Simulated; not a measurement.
## Where H_i (bond centre, by F) puts its levels in the gap of LiF (Fm-3m)

Wanted: the transition levels of a hydrogen interstitial in LiF (Fm-3m), from a cell of 54 host atoms with 1 H put in.

Method: place-levels on PBEsol runs: charge-transition levels and formation energies with image-charge correction and potential alignment at the atomic sites; PAW set soft_1.

### Step 1. The structure

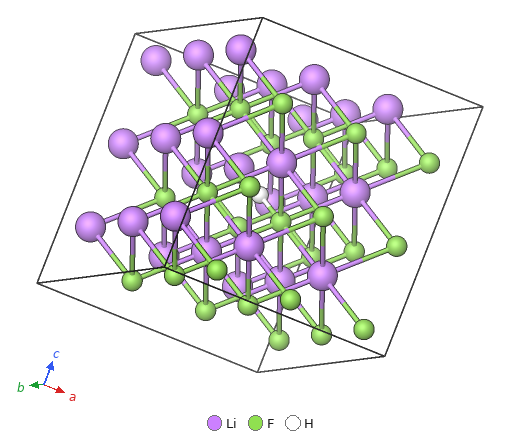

The cell as given, from a free direction (lithium purple, fluorine green, hydrogen white).

The cell holds 55 atoms: 27 Li, 27 F and 1 H. Its edges and angles: a = 8.499 Å, b = 8.499 Å, c = 8.499 Å, α = 60.0°, β = 60.0°, γ = 60.0°. It derives from LiF (space group Fm-3m). Nearest the centre at fractional (0.417, 0.583, 0.583): H55 at 0.00 Å, F28 at 1.00 Å, Li35 at 1.00 Å, Li29 at 2.24 Å, Li33 at 2.24 Å, Li47 at 2.24 Å, Li51 at 2.24 Å, F16 at 2.24 Å.

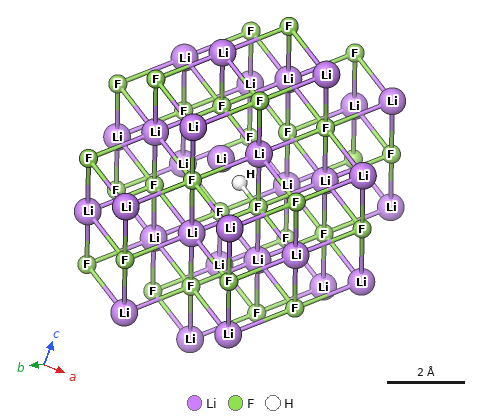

The atoms within 5 Å of the centre.

The host's dielectric constants go in as inputs: 2.09 for the electrons alone, 9.46 with the ions, from a response run on this crystal (DFPT, PBEsol) at that run's own cell.

The cell's shortest repeat is 8.5 Å.

### Step 2. What was run first

A transition level is the Fermi level at which two charge states cost the same, so each charge needs its own total energy, at its own relaxed structure.

Each atom starts 0.05 Å or so off its site in a random direction: a symmetric start keeps its symmetry, and would miss off-centre moves and Jahn–Teller distortions. Forces are taken at one point at (¼, ¼, ¼). The cell holds 1 electron more than the neutral one, with a uniform background that keeps it neutral on the whole.

The sampling was tested on the host first: at the k-points planned (1x1x1 shifted 0.25 0.25 0.25) its energy lies 0.006 eV an atom from the dense-mesh value, under the bound of 0.02 eV set for this test; that bounds the host's error, not the defect's.

One state's input; the others differ in charge, spin, start and seed, and in occupations where the table says so.

Contents of qm1.relax/input.yaml:

```yaml
crystal:
  lattice:
    - [0.0, 6.00988155, 6.00988155]
    - [6.00988155, 0.0, 6.00988155]
    - [6.00988155, 6.00988155, 0.0]
  atoms:
    - { symbol: Li, position: [0.0, 0.0, 0.0] }
    - { symbol: F, position: [0.16666667, 0.16666667, 0.16666667] }
[... 7 atom lines left out ...]
    - { symbol: F, position: [0.16666667, 0.5, 0.5] }
[... 1 atom line left out ...]
    - { symbol: F, position: [0.16666667, 0.5, 0.83333333] }
[... 3 atom lines left out ...]
    - { symbol: F, position: [0.16666667, 0.83333333, 0.5] }
    - { symbol: Li, position: [0.0, 0.66666667, 0.66666667] }
[... 3 atom lines left out ...]
    - { symbol: Li, position: [0.33333333, 0.0, 0.33333333] }
[... 2 atom lines left out ...]
    - { symbol: F, position: [0.5, 0.16666667, 0.83333333] }
    - { symbol: Li, position: [0.33333333, 0.33333333, 0.0] }
[... 2 atom lines left out ...]
    - { symbol: F, position: [0.5, 0.5, 0.5] }
    - { symbol: Li, position: [0.33333333, 0.33333333, 0.66666667] }
    - { symbol: F, position: [0.5, 0.5, 0.83333333] }
[... 1 atom line left out ...]
    - { symbol: F, position: [0.5, 0.83333333, 0.16666667] }
    - { symbol: Li, position: [0.33333333, 0.66666667, 0.33333333] }
    - { symbol: F, position: [0.5, 0.83333333, 0.5] }
    - { symbol: Li, position: [0.33333333, 0.66666667, 0.66666667] }
[... 9 atom lines left out ...]
    - { symbol: Li, position: [0.66666667, 0.33333333, 0.33333333] }
    - { symbol: F, position: [0.83333333, 0.5, 0.5] }
    - { symbol: Li, position: [0.66666667, 0.33333333, 0.66666667] }
[... 3 atom lines left out ...]
    - { symbol: Li, position: [0.66666667, 0.66666667, 0.33333333] }
[... 1 atom line left out ...]
    - { symbol: Li, position: [0.66666667, 0.66666667, 0.66666667] }
[... 1 atom line left out ...]
    - { symbol: H, position: [0.416667, 0.583333, 0.583333] }
  host:
    repeats: [3, 3, 3]
    atoms:
      - { symbol: Li, position: [0.0, 0.0, 0.0] }
      - { symbol: F, position: [0.5, 0.5, 0.5] }
total_charge: -1
basis:
  ecutwfc: 420
  xc_grid: 2
hamiltonian:
  xc: pbesol
  pseudopotentials: { kind: paw, paw: { folder: soft_1 }, xc_functional: pbe }
kpoints:
  mp_grid: { grid: [1, 1, 1], shift: [0.25, 0.25, 0.25] }
scf:
  occupations: { method: fixed }
  max_iter: 80
output:
  forces: true
  charged_corrections:
    epsilon: 2.09
    static_epsilon: 9.46
    defect_position: [0.416667, 0.583333, 0.583333]
relax:
  f_tol: 0.02
  max_steps: 80
  random_displacement: { amplitude: 0.05, seed: 4065 }
checkpoint:
  write: "../qm1.relax.run"
  compress: false
  write_wavefunctions: true
  write_every: 100000
```

Launch:

```
$ dft run input.yaml --threads 4 --pin off --max-ram 7536MiB --backend cpu --events-out ev --progress --plain --runs-dir out
```

The relaxed structure is kept and the sampling changed to a 2×2×2 shifted mesh.

The run of this state that the levels use, under PBEsol:

Contents of qm1.point/input.yaml:

```yaml
crystal:
  checkpoint: "../qm1.relax.run"
  host: checkpoint
total_charge: -1
basis:
  ecutwfc: 420
  xc_grid: 2
hamiltonian:
  xc: pbesol
  pseudopotentials: { kind: paw, paw: { folder: soft_1 }, xc_functional: pbe }
kpoints:
  mp_grid: { grid: [2, 2, 2], shift: [0.5, 0.5, 0.5] }
scf:
  occupations: { method: fermi_dirac, width: 0.01 }
  max_iter: 80
output:
  forces: true
  eigenvalues: true
  charged_corrections:
    epsilon: 2.09
    static_epsilon: 9.46
    defect_position: [0.416667, 0.583333, 0.583333]
  eigenstates: { localisation: true }
  populations: true
  band_densities: [{ bands: [v1, v1] }, { bands: [c1, c1] }]
  write_density: true
  write_potential: true
  volumetric_format: npy
  elf: true
checkpoint:
  read: "../qm1.relax.run"
  write: "../qm1.point.run"
  compress: false
  write_wavefunctions: false
  write_every: 100000
```

Relaxations under PBEsol at one point at (¼, ¼, ¼); times on 4 threads of Arm Neoverse V1, shared host:

```csv
charge,moment (μB),occupations,outcome,steps,largest displacement against the far atoms (Å),time
−1,0,fixed,converged,13,1.41,45 s
0,1,fixed,converged,13,1.42,91 s
+1,0,fixed,converged,11,0.99,37 s
```

Single points under PBEsol at a 2×2×2 shifted mesh; times on 4 threads of Arm Neoverse V1, shared host:

```csv
charge,moment (μB),occupations,outcome,time
−1,0,fermi-dirac,converged,29 s
0,1,fermi-dirac,converged,57 s
+1,0,fermi-dirac,converged,29 s
```

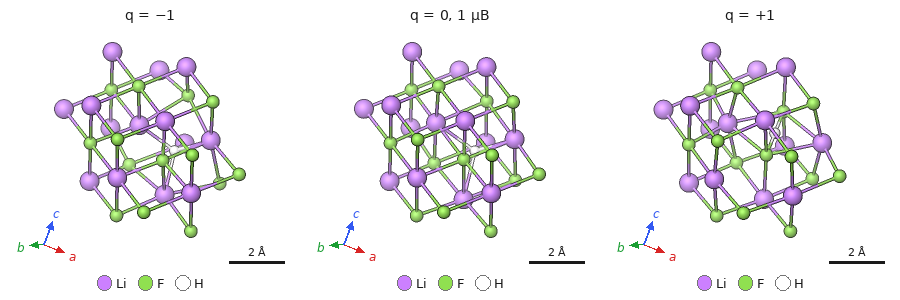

The structures near the centre after relaxation with PBEsol, by charge.

Distances (Å) from H55 to the nearest atoms after relaxation with PBEsol:

```csv
charge,moment (μB),1.,2.,3.,4.,5.,6.
−1,0,Li 1.67,Li 1.67,Li 1.67,Li 1.67,F 2.11,F 2.11
0,1,Li 1.84,Li 1.84,Li 1.84,Li 1.84,F 1.90,F 1.90
+1,0,F 1.15,F 1.15,Li 1.80,Li 1.80,F 2.46,F 2.46
```

### Step 3. Placing the levels, PBEsol

A charged cell interacts with its images and the background, and its potential has another zero than the host's. place-levels removes the first by a point-charge model, screened by the static dielectric constant since the ions have relaxed around the charge, and the second by comparing potentials at atoms far from the defect.

The host is a run of the defect-free crystal in the same cutoffs, grids and k-points, so that basis and sampling errors cancel in part in the differences. The host is run in a cell of 2 atoms on a matching mesh. Its band edges are searched through the zone by a band path, so the gap is smaller than, or equal to, that on the mesh. Chemical potentials are energies per atom of H (H2 molecule), run with the same functional and cutoff.

Contents of levels.point.yaml:

```yaml
host:
  run: host.point.run
states: [qm1.point.run, q0_M1.point.run, qp1.point.run]
geometry_from:
  qm1.point.run: qm1.relax.run
  q0_M1.point.run: q0_M1.relax.run
  qp1.point.run: qp1.relax.run
chemical_potentials:
  H:
    energy: -15.609228
    dataset: "<sha256 of the dataset>"
epsilon: 2.09
static_epsilon: 9.46
vertical:
  - { from: qm1.point.run, to: qm1.point_neutral.run }
  - { from: qp1.point.run, to: qp1.point_neutral.run }
```

Launch:

```
$ dft place-levels levels.point.yaml -- --threads 4 --pin off --max-ram 7536MiB
```

Numbers of over 12 decimals in the logs are rounded to 6 here.

Log:

```text
[... repeated set-up lines and file paths are left out, and long positions are rounded to six places ...]
(+1/0) 5.987 eV above the valence edge, 3.071 eV under the conduction edge; not on the lower envelope
(0/-1) 5.418 eV above the valence edge, 3.640 eV under the conduction edge; not on the lower envelope
(+1/-1) 5.702 eV above the valence edge, 3.355 eV under the conduction edge: charges between them are lowest nowhere
formation energy of charge +1: -2.359 eV with the Fermi level at the valence edge
formation energy of charge 0: +3.628 eV with the Fermi level at the valence edge
formation energy of charge -1: +9.045 eV with the Fermi level at the valence edge
vertical -1 to 0: no energy, since no alignment is typed
  the change from vertical[0].from (qm1.point.run) to vertical[0].to (qm1.point_neutral.run): by its potential at epsilon 2.09 it stands at 0.555 0.561 0.559, with an rms radius of about 1.1 Å (0.6 0.6 0.6 Å across the planes of the cell's vectors); [...]
vertical +1 to 0: no energy, since no alignment is typed
  the change from vertical[1].from (qp1.point.run) to vertical[1].to (qp1.point_neutral.run): by its potential at epsilon 2.09 it stands at 0.499 0.501 0.670, with an rms radius of about 2.9 Å (1.4 1.4 2.2 Å across the planes of the cell's vectors); [...]
  edges by pbesol, gap 9.057 eV; the host is sampled to repeats of 17.00 Å
  the defect's cells are sampled to repeats of 17.00 Å, like sampling
  charge +1: -27196.1193 eV with its correction of +0.347 eV, at epsilon 9.46, aligned at sites: +0.0569 eV, mean over 10 atomic sites at or beyond 4.25 Å from the defect at [0.4167, 0.5833, 0.5833], with +0.000000 for the charge's moments and without [...]
  charge 0: +0.000 eV for its dipole among its images, +0.000 omitted
  charge -1: -27182.7215 eV with its correction of +0.291 eV, at epsilon 9.46, aligned at sites: -0.0009 eV, mean over 10 atomic sites at or beyond 4.25 Å from the defect at [0.4167, 0.5833, 0.5833], with +0.000000 for the charge's moments and without [...]
  of states[2] (qp1.point.run): it parts from the run at its places by a charge that spreads by about 2.2 Å along one vector (1.2 Å or more is wide), by its potential at epsilon 2.09, taken for that of held ions (one typed too small widens it), where the cell [...]
  of states[1] (q0_M1.point.run): its alignment with the host at atomic sites is doubtful: the cell is too small to show whether the defect's potential has decayed: take a larger one
  of states[0] (qm1.point.run): its alignment with the host at atomic sites is doubtful: the cell is too small to show whether the defect's potential has decayed: take a larger one
  of vertical[1].from (qp1.point.run): it parts from the run at its places by a charge that spreads by about 2.2 Å along one vector (1.2 Å or more is wide), by its potential at epsilon 2.09, taken for that of held ions (one typed too small widens it), where [...]
  of vertical[1].to (qp1.point_neutral.run): its moments are held at its close (magnetization.spin_locking), by a field of 0.133 eV a Bohr magneton, and its energy and levels are of the state that this holds: a run that lets them go can end lower
```

Elapsed: 0.33 s, on 4 threads of Arm Neoverse V1, shared host.

Under PBEsol the gap is 9.06 eV, (+1/0) 5.99, (0/−1) 5.42 eV; the steps are inverted, so the lowest state changes at (+1/−1) 5.70 eV.

Levels between the charges placed, in eV above the valence top:

```csv
,gap (eV),(+1/0),(0/−1)
PBEsol,9.06,5.99,5.42
```

Corrections by state:

```csv
charge,moment (μB),image terms and alignment (eV),band filling (eV),ε used,"over the lowest of its charge, as the program ranks them, band filling apart (eV)"
+1,0.0,0.347,-,9.46,0.000
0,1.0,0.000,-,-,0.000
−1,0.0,0.291,-,9.46,0.000
```

The charged structures listed were also run neutral, and place-levels reads from each pair, by the potential or the spins, how wide the charge is by which they differ; that can be the carrier of either run.

```csv
charge,rms radius (Å),spread where it is widest against the cell (Å),wide from (Å),reading
+1,2.9,2.15,1.20,wide
−1,1.1,0.65,1.20,narrow
```

The neutral runs of these pairs need not share the spin of the lowest neutral state, and very wide values only mean spread over the cell.

From the program's caveats on the states, each cut to its opening words:

- charge +1: it parts from the run at its places by a charge that spreads by about 2.2 Å along one vector (1.2 Å or more is wide), by its potential at epsilon 2.09, taken [...]
- charge +1, 0 (1 μB), −1: its alignment with the host at atomic sites is doubtful: the cell is too small to show whether the defect's potential has decayed: take a larger one
- charge +1: the far atoms show a dipole or second moment of the defect's charge, for which the correction takes or leaves out 0.17 eV: further moments aren't read, and the [...]

The host's formation energy from the elements is -2.957 eV per atom; it sets how far the chemical potentials can move.

Limit set by the element alone; other compounds of these elements are not counted. Chemical potentials from the elements' reference states: F 0.00 eV, Li -5.91 eV, H 0.00 eV. Formation energy by charge state (F-rich; gap 9.06 eV):

```csv
charge,at valence top (eV),at conduction bottom (eV),correction included (eV)
+1,-2.36,6.70,0.35
0,3.63,3.63,0.00
−1,9.05,-0.01,0.29
```

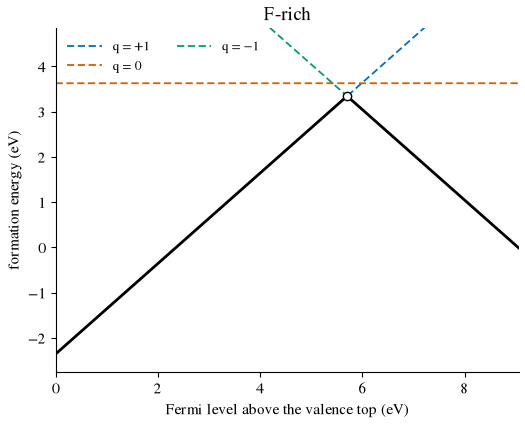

Formation energy against Fermi level; the thick line follows the lowest charge state and circles mark the transition levels.

Limit set by the element alone; other compounds of these elements are not counted. Chemical potentials from the elements' reference states: Li 0.00 eV, F -5.91 eV, H 0.00 eV. Formation energies (Li-rich), with the Fermi level at the valence top and at the conduction bottom (gap 9.06 eV):

```csv
charge,at valence top (eV),at conduction bottom (eV),correction included (eV)
+1,-2.36,6.70,0.35
0,3.63,3.63,0.00
−1,9.05,-0.01,0.29
```

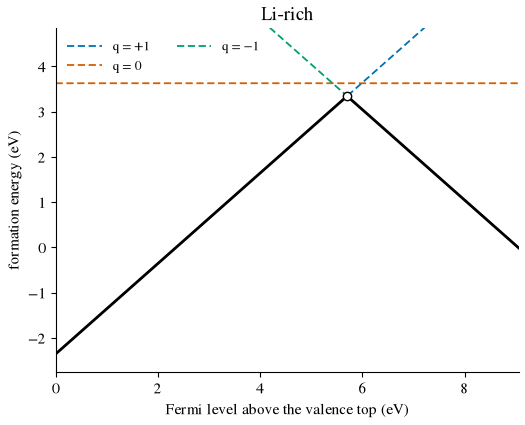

Formation energy against Fermi level; the thick line follows the lowest charge state and circles mark the transition levels.

### Step 4. The same at the relaxations' own k-points

The relaxations' own energies give the levels at their sampling, for comparison.

Contents of levels.relax_mesh.yaml:

```yaml
host:
  run: host.relax.run
states: [qm1.relax.run, q0_M1.relax.run, qp1.relax.run]
chemical_potentials:
  H:
    energy: -15.609228
    dataset: "<sha256 of the dataset>"
```

Launch:

```
$ dft place-levels levels.relax_mesh.yaml -- --threads 4 --pin off --max-ram 7536MiB
```

Log:

```text
[...]
formation energy of charge +1: -2.359 eV with the Fermi level at the valence edge
formation energy of charge 0: +3.616 eV with the Fermi level at the valence edge
formation energy of charge -1: +8.981 eV with the Fermi level at the valence edge
  edges by pbesol, gap 9.049 eV; the host is sampled to repeats of 8.50 Å
[... the lines on each state left out ...]
```

Elapsed: 0.11 s, on 4 threads.

Levels between neighbouring charges, in eV above the valence top:

```csv
,gap (eV),(+1/0),(0/−1)
"one point at (¼, ¼, ¼)",9.05,5.98,5.36
a 2×2×2 shifted mesh,9.06,5.99,5.42
```

Going from one point at (¼, ¼, ¼) to a 2×2×2 shifted mesh moves the levels that carry no band-filling term by up to 0.05 eV and formation energies against the elements by up to 0.06 eV.

### Step 5. Placing the levels, r2SCAN

r2SCAN on the same structure is run to see how far the result rests on the functional, though not on the errors that semilocal functionals share; the sampling changes too, to one point at (¼, ¼, ¼), so differences hold both changes.

Contents of qm1.r2scan/input.yaml:

```yaml
crystal:
  checkpoint: "../qm1.relax.run"
  host: checkpoint
total_charge: -1
basis:
  ecutwfc: 500
  xc_grid: 2
hamiltonian:
  xc: r2scan
  pseudopotentials: { kind: paw, paw: { folder: soft_1 } }
kpoints:
  mp_grid: { grid: [1, 1, 1], shift: [0.25, 0.25, 0.25] }
scf:
  occupations: { method: fermi_dirac, width: 0.01 }
  max_iter: 80
output:
  forces: true
  eigenvalues: true
  charged_corrections:
    epsilon: 2.09
    static_epsilon: 9.46
    defect_position: [0.416667, 0.583333, 0.583333]
checkpoint:
  write: "../qm1.r2scan.run"
  compress: false
  write_wavefunctions: false
  write_every: 100000
```

It took 13 s on 4 threads; peak memory 1 GiB.

Contents of levels.r2scan.yaml:

```yaml
host:
  run: host.r2scan.run
  levels_from: { run: edges.r2scan.run }
states: [qm1.r2scan.run, q0_M1.r2scan.run, qp1.r2scan.run]
geometry_from:
  qm1.r2scan.run: qm1.relax.run
  q0_M1.r2scan.run: q0_M1.relax.run
  qp1.r2scan.run: qp1.relax.run
chemical_potentials:
  H:
    energy: -15.945394
    dataset: "<sha256 of the dataset>"
```

Launch:

```
$ dft place-levels levels.r2scan.yaml -- --threads 4 --pin off --max-ram 7536MiB
```

Log:

```text
[...]
formation energy of charge +1: -2.444 eV with the Fermi level at the valence edge
formation energy of charge 0: +3.815 eV with the Fermi level at the valence edge
formation energy of charge -1: +9.740 eV with the Fermi level at the valence edge
  edges by r2scan of host.levels_from (edges.r2scan.run), its mesh sampled to repeats of 34.00 Å (the valence edge +0.005 eV and the conduction edge -0.218 eV from those of the host's own run), gap 10.218 eV; the host is sampled to repeats of 8.50 Å
[... the lines on each state left out ...]
```

Elapsed: 0.23 s, on 4 threads.

Under r2SCAN the gap is 10.22 eV, (+1/0) 6.26, (0/−1) 5.92 eV; the steps are inverted, so the lowest state changes at (+1/−1) 6.09 eV.

### Step 6. Side by side

Levels between neighbouring charges, in eV above each run's own valence top:

```csv
,gap (eV),(+1/0),(0/−1),CPU time a state at this stage (restarts are quicker than cold starts)
"PBEsol, 2×2×2 shifted mesh",9.06,5.99,5.42,2.4 min
"r2SCAN on PBEsol structures, (¼, ¼, ¼)",10.22,6.26,5.92,79 s
```

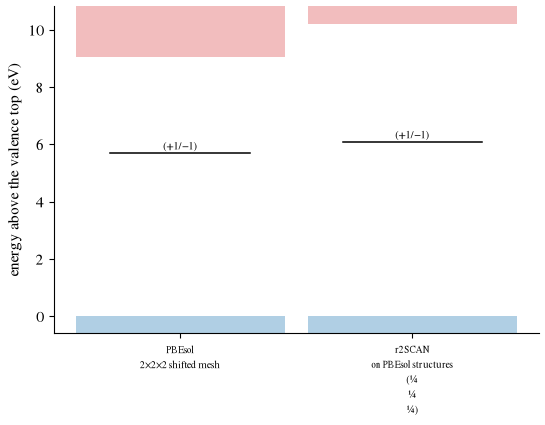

Levels between stable charges at each rung, each against its own band edges (shaded).

### Step 7. Outcome

| Item | Value |
| --- | --- |
| gap of the host | 9.06 eV (PBEsol) |
| level (plus 1/0) | 5.99 eV above the valence top, not a change between lowest states |
| level (0/minus 1) | 5.42 eV above the valence top, not a change between lowest states |
| level (plus 1/minus 1) | 5.70 eV above the valence top |
| lowest of the charges placed, just above the valence top (0.02 eV) | +1 |
| lowest of the charges placed, just below the conduction bottom (0.02 eV) | −1 |
| lowest formation energy at mid-gap of the charges run, F-rich | 2.17 eV |
| lowest formation energy at mid-gap of the charges run, Li-rich | 2.17 eV |

In words: Of the charges placed (−1, 0 and +1), the lowest changes at 5.70 eV (+1/−1) above the valence top, in a gap of 9.06 eV. (+1/−1) passes over charge 0, which lies 0.28 eV above the two there; a lower structure or spin state of it, if missed, would change that. Charges above +1 and below −1 were not placed, so these runs say nothing of levels that involve them. States placed: +1 at 0 μB; 0 at 1 μB; −1 at 0 μB. Other spin states or structures, where not listed, weren't placed. At charge −1, 0 and +1 the atom put in ends up to 1.4 Å from its starting place, so the name tells the start alone and the levels can join different sites. H is taken at its element; compounds, which aren't counted here, bound the chemical potentials and would shift these formation energies. Going from one point at (¼, ¼, ¼) to a 2×2×2 shifted mesh moves the levels that carry no band-filling term by up to 0.05 eV and formation energies against the elements by up to 0.06 eV. The program doubts the alignment of potentials for at least one state, a sign that the cell is small. What this leaves open: the images are only 8.5 Å apart; PBEsol makes the gap too small and tends to spread out bound carriers; where a gas molecule sets a chemical potential or the host's formation energy, its binding is uncorrected.

[Logs are printed without paths, hosts, clocks, repeated set-up lines and the standing remarks that a program may print on its own settings, such as how far it seeks lower states.]

[Hosts, paths, dates, database ids (printed as entryN), source tags and the programs' standing remarks are cut or masked in the printed files.]

[Where a table of states has a column of steps, it counts the stored structures, which are thinned; the runs took as many ionic steps or more.]

[A defect's name tells the site on which it was built; relaxed atoms can leave that site.]

[For some hosts the program warned that the k-mesh of the response run may be too coarse for force constants and the static dielectric constant; such warnings are not shown here.]
